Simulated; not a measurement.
# PbSe (Clausthalite, Fm-3m): zone-centre modes under pressure, part 2 of 3

Aim: how do the optical modes of PbSe (Clausthalite, Fm-3m) move with volume?

DFT PBE, scalar-relativistic, plane waves, PAW; PAW set soft_1.

So far. Step 3 (Tight relaxation): The forces vanish by symmetry and the pressure is 0.004 GPa, within the tolerances set. The cell now holds 30.05 Å³/atom.

In doubt: the program warns that the response may not be converged on this k-mesh (step 4), which bears on the force constants and all frequencies.

**4. Zone-centre response at rest**

The modes at rest are the reference of the series, and the response to a field gives the dielectric tensor and the Born charges.

File input.yaml:

```yaml
crystal:
  lattice:
    - [0.0, 3.1088988503, 3.1088988503]
    - [3.1088988503, 0.0, 3.1088988503]
    - [3.1088988503, 3.1088988503, 0.0]
  atoms:
    - { symbol: Se, position: [0.5, 0.5, 0.5] }
    - { symbol: Pb, position: [0.0, 0.0, 0.0] }
kpoints:
  mp_grid: { grid: [16, 16, 16] }
hamiltonian:
  xc: pbe
  pseudopotentials: { kind: paw, paw: { folder: soft_1 } }
scf:
  occupations: { method: fixed }
output:
  eigenvalues: true
phonons:
  method: dfpt
  dielectric: true
  rigid_motions: translations
  raman: true
```

On the command line:

```sh
$ dft run input.yaml --threads 4 --pin off --max-ram 10240MiB --backend cpu --events-out ev --progress --plain --runs-dir out
```

Numbers of over 12 decimals in the logs are rounded to 6 here.

The log of the run:

```text
[...]
Crystal: 2 atoms, lattice volume = 60.097 Å³
Basis set: ecut = 420 eV, 1211 PW (Γ), exchange–correlation on 60×60×60 points (8 copies of the dense FFT grid, shifted against one another)
Bands: 19, of which v1, the nominal top of the filled ones, is band 15 counted from 1 (14 counted from 0)
Symmetry: 48 space group operations
k-points: 349 of 4096 (irreducible under 8 space group operations, time reversal used)
[...]
SCF iter   1: F=—  HF=-17379.154921 eV  |F-HF|=—  |Δ(HF+E_count)|=         —  Δρ=2.14e-2  dr2=4.64e-1  ethr=3.10e-3  ⟨swp⟩=5.0  Hψ=27525  notcnv=0  defer=561
[...]
SCF iter   9: F=-17379.051282 eV  HF=-17379.051282 eV  |F-HF|=3.64e-12  |Δ(HF+E_count)|=  6.95e-10  Δρ=1.21e-7  dr2=8.86e-12  ethr=1.00e-12  ⟨swp⟩=8.6  Hψ=40097  notcnv=0
SCF 1 converged in 9 iterations: F = -17379.051282 eV  dr2 = 8.86e-12
[...]
DFPT response loops at Γ: preconditioner auto → none (the input reference at scf.mixing.eps_inf says where Resta's filter doesn't serve); β = 0.50; Broyden in place of MSR1
── the response to a field inside a basis, on 16×16×16 k-points: an SCF that follows is theirs, and a resumed run solves both again ──
Bands: 16, of which v1, the nominal top of the filled ones, is band 15 counted from 1 (14 counted from 0)
k-points: 408
[...]
Eigensolver: Dense (408 Hₖ)
SCF iter   1: F=—  HF=-17379.046946 eV  |F-HF|=—  |Δ(HF+E_count)|=         —  Δρ=9.81e-5  dr2=1.34e-6  ethr=1.00e-1
[...]
SCF iter   6: F=-17379.046948 eV  HF=-17379.046948 eV  |F-HF|=0.00e0  |Δ(HF+E_count)|=  1.53e-10  Δρ=5.77e-8  dr2=2.27e-12  ethr=1.00e-12
SCF 1 converged in 6 iterations: F = -17379.046948 eV  dr2 = 2.27e-12
[...]
WARN: field response: ε∞ stands inside a basis, on 16×16×16 points; the force constants stand on the 16×16×16 k-mesh, whose period is 13.65 times the interband length at k = (0.0000, 0.0000, -0.5000), direct gap 0.440 eV, under 14: take them and everything formed from them as unconverged, and compare with a denser kpoints.mp_grid
SCF converged after 9 iterations
Free energy (F): -17379.051282 eV
[...]
Internal energy: -17379.051282 eV  (E = F + TS)
E sigma→0 (E₀):  -17379.051282 eV
Fermi energy:    8.178267 eV
[...]
--- Band table (eV; the first three rows and the last of 349) ---
  k-point 0: bands = [... 11 lower, 1.8350, 6.5437, 6.5437, 6.5437, 12.8218, 12.8218, 12.8218, 14.8357]
  k-point 1: bands = [... 11 lower, 1.7469, 6.5531, 6.5531, 6.6048, 12.5013, 12.6413, 12.6413, 14.7634]
  k-point 2: bands = [... 11 lower, 1.5029, 6.5815, 6.5815, 6.7694, 11.8217, 12.2062, 12.2062, 14.6467]
  k-point 348: bands = [... 11 lower, 0.3597, 4.3288, 4.3288, 7.5077, 10.1402, 13.1277, 13.1277, 15.8628]
--- Phonons (Γ-DFPT): 2 representative perturbations + reference, on 349 of 4096 k-points (Σ response iterations 6) ---
  k mesh reduced under 8 symmetry operations, with k and −k counted as one. Each operation leaves every solved perturbation unchanged. A smaller set is not considered because the run solves the response to a homogeneous field
  ASR residual: 2.172e-4 → 0.000e0 eV/Å²; symmetrization residual: 2.442e-6 eV/Å²
  ASR residual per site (eV/Å²): 2.88e-5 2.17e-4
  Γ frequencies (cm⁻¹): 0.00 0.00 0.00 31.06 31.06 31.06
  ε∞ (high-frequency dielectric tensor):
       20.050225    -0.000000     0.000000
       -0.000000    20.050225    -0.000000
        0.000000    -0.000000    20.050225
  ε⁰ (static dielectric tensor: ions relaxed, cell fixed):
      364.055415     0.000000    -0.000000
        0.000000   364.055415     0.000000
       -0.000000     0.000000   364.055415
  ε⁰ − ε∞ (ionic part):
      344.005190     0.000000    -0.000000
        0.000000   344.005190     0.000000
       -0.000000     0.000000   344.005190
  softest optical mode at Γ: 31.06 cm⁻¹; the repairs (sum rule, projections) moved no ω² at Γ by more than (0.58 cm⁻¹)²
  Born effective charges Z* (e; rows j = field, columns β = displacement):
    site 0:
        -4.81388   -0.00000    0.00000
         0.00000   -4.81388   -0.00000
         0.00000    0.00000   -4.81388
    site 1:
         4.81388    0.00000   -0.00000
        -0.00000    4.81388    0.00000
        -0.00000   -0.00000    4.81388
  Z* charge neutrality: 6.701e-4 e pre-enforcement
  solved inside a basis spanned on kpoints, on 16×16×16 k-points transformed towards the longest dipole: ε∞ is read to err by 8.6e-2, Z* by 3.5e-2 e (field_mesh: kpoints solves on kpoints); Z* is corrected for what the basis lacks
  Raman tensors (in the event stream and the table raman_tensors.tsv): an entry may err by 3.6e-2 Å², one of the second-order susceptibility by 1.7e-17 pm/V (basis, points and sum rule); their sum over the sites missed zero by 7.934e-20 Å² ahead of its enforcement
  optical modes at Γ without the LO–TO term, one row a degenerate level:
      ω (cm⁻¹)  modes    IR ((D/Å)²/amu)  static Raman (Å⁴/amu)  depolarisation
         31.06      3            28.0506                 0.0000               —
  optical modes at Γ + LO–TO along q̂ = [1.0000, 0.0000, 0.0000]:
      ω (cm⁻¹)  modes    IR ((D/Å)²/amu)  static Raman (Å⁴/amu)  depolarisation
         31.06      2            18.7004                 0.0000               —
        132.34      1             9.3502                 0.0000               —
  optical modes at Γ + LO–TO along q̂ = [0.0000, 1.0000, 0.0000]:
      ω (cm⁻¹)  modes    IR ((D/Å)²/amu)  static Raman (Å⁴/amu)  depolarisation
         31.06      2            18.7004                 0.0000               —
        132.34      1             9.3502                 0.0000               —
  optical modes at Γ + LO–TO along q̂ = [0.0000, 0.0000, 1.0000]:
      ω (cm⁻¹)  modes    IR ((D/Å)²/amu)  static Raman (Å⁴/amu)  depolarisation
         31.06      2            18.7004                 0.0000               —
        132.34      1             9.3502                 0.0000               —
```

Wall time 18 min (4 threads of Intel Xeon at 2.50GHz (Skylake/Cascade Lake), shared host); peak memory 3.1 GiB; 65 min of CPU time.

This step gave:

| Property | Result |
| --- | --- |
| sum-rule residual before enforcement | 2.17e-4 eV/Å² |
| miss of the charge sum rule | 6.70e-4 e |
| estimated error of the dielectric tensor | 0.08583 |
| estimated error of the Born charges | 0.03479 e |
| point group | m-3m |
| highest optical mode at the zone centre (no LO-TO term) | 31.06 cm⁻¹ |
| lowest optical zone-centre mode | 31.06 cm⁻¹ |
| mean high-frequency dielectric constant | 20.05 |
| largest Born charge (third of the trace) | -4.814 e |
| mean static dielectric constant | 364.1 |
| top of the zone-centre spectrum with the field | 132.3 cm⁻¹ |

Without the LO-TO term. Patterns of degenerate modes are one choice out of their space. The modes at Γ (shares of kinetic energy by element, %):

| mode | frequency (cm⁻¹) | symmetry | Se % | Pb % |
| --- | --- | --- | --- | --- |
| 1 | 0.0 | acoustic | 28 | 72 |
| 2 | 0.0 | acoustic | 28 | 72 |
| 3 | 0.0 | acoustic | 28 | 72 |
| 4 | 31.1 | T1u | 72 | 28 |
| 5 | 31.1 | T1u | 72 | 28 |
| 6 | 31.1 | T1u | 72 | 28 |

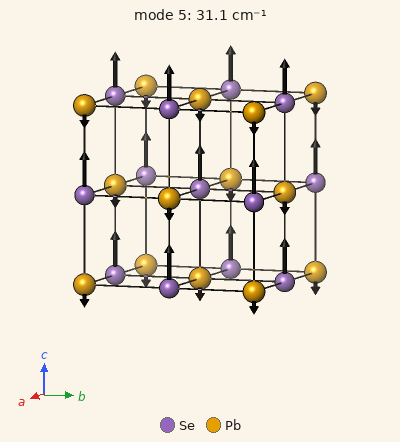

Displacement patterns of mode 5 at Γ; arrows are exaggerated. Some periodic images of atoms are drawn too.

Optical modes at the zone centre, without and with the macroscopic field of the longitudinal modes; each column is sorted by frequency, so a row need not hold one and the same mode. Modes with and without the field, by row:

| rank among optical modes | no field (cm⁻¹) | q along (1, 0, 0) (cm⁻¹) |
| --- | --- | --- |
| 1 | 31.1 | 31.1 |
| 2 | 31.1 | 31.1 |
| 3 | 31.1 | 132.3 |

Born charge (rows field, columns displacement) (e), principal values of the symmetric part by kind of site:

| atom | atoms with these values | low | middle | high | mean |
| --- | --- | --- | --- | --- | --- |
| Se1 | 1 | -4.81 | -4.81 | -4.81 | -4.81 |
| Pb2 | 1 | 4.81 | 4.81 | 4.81 | 4.81 |

In full for Se1:

```
-4.81  0.00  0.00
 0.00 -4.81  0.00
 0.00  0.00 -4.81
```

High-frequency dielectric tensor:

```
20.05  0.00  0.00
 0.00 20.05  0.00
 0.00  0.00 20.05
```

Static dielectric tensor (ions relaxed, fixed cell):

```
364.1   0.0   0.0
  0.0 364.1   0.0
  0.0   0.0 364.1
```

Transverse modes. Infrared lines, with heights relative to the strongest:

| position (cm⁻¹) | label | relative intensity |
| --- | --- | --- |
| 31 | T1u | 100 |

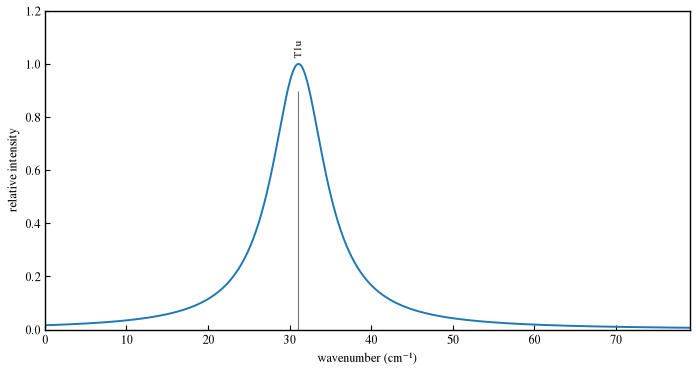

The infrared spectrum, broadened with Lorentzians of width 8 cm⁻¹; bars mark the lines.

Before it was imposed, the acoustic sum rule was missed by 2.2e-4 eV/Å² and the charge sum rule by 6.7e-4 e. Small misses are needed for a sound result but don't prove that mesh and cutoff are converged. The lowest optical mode is real, 31.1 cm⁻¹.

The log warns of the k mesh: “the force constants stand on the 16×16×16 k-mesh, whose period is 13.65 times the interband length at k = (0.0000, 0.0000, -0.5000), direct gap 0.440 eV, under 14: take them and everything formed from them as unconverged”. So the frequencies of this run count as unconverged too.

**5. Ground state of a member: 1.06 times the volume at rest**

The cell is set to 1.06 times the volume at rest; symmetry leaves nothing else free, so this is a single point.

input.yaml, the sections that differ from step 4:

```yaml
crystal:
  lattice:
    - [0.0, 3.1698731314, 3.1698731314]
    - [3.1698731314, 0.0, 3.1698731314]
    - [3.1698731314, 3.1698731314, 0.0]
  atoms:
    - { symbol: Se, position: [0.5, 0.5, 0.5] }
    - { symbol: Pb, position: [0.0, 0.0, 0.0] }
scf:
  occupations: { method: gaussian, width: 0.02 }
output:
  forces: true
  stress: true
  eigenvalues: true
# kpoints, hamiltonian: as in step 4
# phonons: removed
```

The log of the run:

```text
[...]
Crystal: 2 atoms, lattice volume = 63.702 Å³
Basis set: ecut = 420 eV, 1243 PW (Γ), exchange–correlation on 60×60×60 points (8 copies of the dense FFT grid, shifted against one another)
Bands: 19, of which v1, the nominal top of the filled ones, is band 15 counted from 1 (14 counted from 0)
Symmetry: 48 space group operations
[...]
k-points: 145 of 4096
[...]
SCF iter   1: F=—  HF=-17379.146848 eV  |F-HF|=—  |Δ(HF+E_count)|=         —  Δρ=2.17e-2  dr2=5.53e-1  ethr=3.10e-3  ⟨swp⟩=7.3  Hψ=14167  notcnv=0
[...]
SCF iter   7: F=-17379.022996 eV  HF=-17379.022996 eV  |F-HF|=1.68e-8  |Δ(HF+E_count)|=   2.98e-7  Δρ=4.55e-6  dr2=6.61e-9  ethr=3.33e-10  ⟨swp⟩=5.9  Hψ=12639  notcnv=0
SCF 1 converged in 7 iterations: F = -17379.022996 eV  dr2 = 6.61e-9
[...]
SCF converged after 7 iterations
Free energy (F): -17379.022996 eV
[...]
Internal energy: -17379.022996 eV  (E = F + TS)
E sigma→0 (E₀):  -17379.022996 eV
Fermi energy:    7.573644 eV
[...]
--- Stress (GPa, compression-positive) ---
       -2.387510       0.000000      -0.000000
        0.000000      -2.387510      -0.000000
        0.000000      -0.000000      -2.387510
  P = ⅓ Tr σ = -2.3875 GPa (-23.875 kbar)
--- Band table (eV; the first three rows and the last of 145) ---
  k-point 0: bands = [... 11 lower, 0.8765, 5.9137, 5.9137, 5.9137, 11.8122, 11.8122, 11.8122, 14.0736]
  k-point 1: bands = [... 11 lower, 0.8059, 5.9223, 5.9223, 5.9604, 11.5183, 11.6541, 11.6541, 13.9990]
  k-point 2: bands = [... 11 lower, 0.6083, 5.9482, 5.9482, 6.0887, 10.8837, 11.2646, 11.2646, 13.8770]
  k-point 144: bands = [... 11 lower, -0.3415, 3.8585, 3.8585, 6.7464, 9.3009, 12.1788, 12.1788, 14.9078]
```

Run time: 5.9 s. Hardware: 4 threads; peak memory 0.48 GiB.

Numbers from this step:

```yaml
pressure: -2.388 GPa
gap_on_the_k_mesh: 0.5937 eV
volume_per_atom: 31.85 Å³
```

The forces vanish by symmetry, at a pressure of -2.39 GPa.

**6. Modes of this member: 1.06 times the volume at rest**

The zone-centre modes follow for 1.06 times the volume at rest, with the response to a field.

Changes to input.yaml since step 5:

```diff
@@ -14,6 +14,8 @@
 scf:
-  occupations: { method: gaussian, width: 0.02 }
+  occupations: { method: fixed }
 output:
-  forces: true
-  stress: true
   eigenvalues: true
+phonons:
+  method: dfpt
+  dielectric: true
+  rigid_motions: translations
```

The log of the run:

```text
[...]
Crystal: 2 atoms, lattice volume = 63.702 Å³
Basis set: ecut = 420 eV, 1243 PW (Γ), exchange–correlation on 60×60×60 points (8 copies of the dense FFT grid, shifted against one another)
Bands: 19, of which v1, the nominal top of the filled ones, is band 15 counted from 1 (14 counted from 0)
Symmetry: 48 space group operations
k-points: 349 of 4096 (irreducible under 8 space group operations, time reversal used)
[...]
SCF iter   1: F=—  HF=-17379.147467 eV  |F-HF|=—  |Δ(HF+E_count)|=         —  Δρ=2.17e-2  dr2=5.52e-1  ethr=3.10e-3  ⟨swp⟩=5.0  Hψ=27164  notcnv=0  defer=541
[...]
SCF iter   9: F=-17379.022996 eV  HF=-17379.022996 eV  |F-HF|=3.64e-12  |Δ(HF+E_count)|=   1.54e-9  Δρ=1.23e-7  dr2=7.75e-12  ethr=1.00e-12  ⟨swp⟩=8.9  Hψ=41396  notcnv=0
SCF 1 converged in 9 iterations: F = -17379.022996 eV  dr2 = 7.75e-12
[...]
Bands: 16, of which v1, the nominal top of the filled ones, is band 15 counted from 1 (14 counted from 0)
k-points: 408 of 4096 (irreducible under 12 space group operations)
[...]
Eigensolver: Dense (408 Hₖ)
SCF iter   1: F=—  HF=-17379.018464 eV  |F-HF|=—  |Δ(HF+E_count)|=         —  Δρ=8.10e-5  dr2=1.05e-6  ethr=1.00e-1
[...]
SCF iter   3: F=-17379.018465 eV  HF=-17379.018465 eV  |F-HF|=1.12e-8  |Δ(HF+E_count)|=   4.09e-7  Δρ=9.94e-6  dr2=4.79e-8  ethr=9.28e-10
SCF 1 converged in 3 iterations: F = -17379.018465 eV  dr2 = 4.79e-8
[...]
SCF converged after 9 iterations
Free energy (F): -17379.022996 eV
[...]
Internal energy: -17379.022996 eV  (E = F + TS)
E sigma→0 (E₀):  -17379.022996 eV
Fermi energy:    7.276808 eV
[...]
--- Band table (eV; the first three rows and the last of 349) ---
  k-point 0: bands = [... 11 lower, 0.8765, 5.9137, 5.9137, 5.9137, 11.8122, 11.8122, 11.8122, 14.0736]
  k-point 1: bands = [... 11 lower, 0.8059, 5.9223, 5.9223, 5.9604, 11.5183, 11.6541, 11.6541, 13.9990]
  k-point 2: bands = [... 11 lower, 0.6083, 5.9482, 5.9482, 6.0887, 10.8837, 11.2646, 11.2646, 13.8770]
  k-point 348: bands = [... 11 lower, -0.3415, 3.8585, 3.8585, 6.7464, 9.3009, 12.1788, 12.1788, 14.9078]
[...]
ASR residual: 1.717e-4 → 0.000e0 eV/Å²; symmetrization residual: 1.483e-5 eV/Å²
  ASR residual per site (eV/Å²): 1.19e-5 1.72e-4
  Γ frequencies (cm⁻¹): -38.47 -38.47 -38.47 0.00 0.00 0.00
  ε∞ (high-frequency dielectric tensor):
       18.484362    -0.000000     0.000000
       -0.000000    18.484362    -0.000000
        0.000000    -0.000000    18.484362
[...]
Born effective charges Z* (e; rows j = field, columns β = displacement):
    site 0:
        -4.79685   -0.00000   -0.00000
         0.00000   -4.79685   -0.00000
         0.00000   -0.00000   -4.79685
    site 1:
         4.79685    0.00000    0.00000
        -0.00000    4.79685    0.00000
        -0.00000    0.00000    4.79685
  Z* charge neutrality: 2.502e-4 e pre-enforcement
  solved inside a basis spanned on kpoints, on 16×16×16 k-points, its susceptibility summed on 20×20×20: ε∞ is read to err by 6.1e-2, Z* by 1.8e-2 e (field_mesh: kpoints solves on kpoints); Z* is corrected for what the basis lacks
  optical modes at Γ without the LO–TO term, one row a degenerate level:
      ω (cm⁻¹)  modes    IR ((D/Å)²/amu)
        -38.47      3            27.8525
  optical modes at Γ + LO–TO along q̂ = [1.0000, 0.0000, 0.0000]:
      ω (cm⁻¹)  modes    IR ((D/Å)²/amu)
        -38.47      2            18.5684
        123.84      1             9.2842
  optical modes at Γ + LO–TO along q̂ = [0.0000, 1.0000, 0.0000]:
      ω (cm⁻¹)  modes    IR ((D/Å)²/amu)
        -38.47      2            18.5684
        123.84      1             9.2842
  optical modes at Γ + LO–TO along q̂ = [0.0000, 0.0000, 1.0000]:
      ω (cm⁻¹)  modes    IR ((D/Å)²/amu)
        -38.47      2            18.5684
        123.84      1             9.2842
```

The job ended after 3.4 min (4 threads; peak memory 1.7 GiB).

This step gave:

* sum-rule residual before enforcement: 1.72e-4 eV/Å²
* miss of the charge sum rule: 2.50e-4 e
* estimated error of the dielectric tensor: 0.06089
* estimated error of the Born charges: 0.01778 e
* highest optical mode at the zone centre (no LO-TO term): -38.47 cm⁻¹
* lowest optical zone-centre mode: -38.47 cm⁻¹
* mean high-frequency dielectric constant: 18.48
* largest Born charge (third of the trace): -4.797 e
* top of the zone-centre spectrum with the field: 123.8 cm⁻¹

Without the LO-TO term. Patterns of degenerate modes are one choice out of their space. Modes at Γ, with each element's share of the kinetic energy (negative means imaginary):

| mode | frequency (cm⁻¹) | symmetry | Se % | Pb % |
| --- | --- | --- | --- | --- |
| 1 | -38.5 | T1u | 72 | 28 |
| 2 | -38.5 | T1u | 72 | 28 |
| 3 | -38.5 | T1u | 72 | 28 |
| 4 | 0.0 | acoustic | 28 | 72 |
| 5 | 0.0 | acoustic | 28 | 72 |
| 6 | 0.0 | acoustic | 28 | 72 |

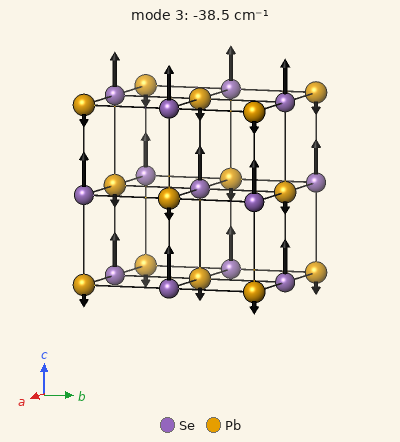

Displacement patterns of mode 3 at Γ; arrows are exaggerated. Some periodic images of atoms are drawn too.

The optical mode without the LO-TO term lies at -38.5 cm⁻¹.

For the mean high-frequency dielectric constant, step 4 gave 20.1; this run, with volume ratio 1.06, gives 18.5 (-8 %).

[end of part 2 of 3]

[Logs are printed without paths, hosts, clocks, repeated set-up lines and the standing remarks that a program may print on its own settings, such as how far it seeks lower states.]

[Hosts, paths, dates, database ids (printed as entryN), source tags and the programs' standing remarks are cut or masked in the printed files.]
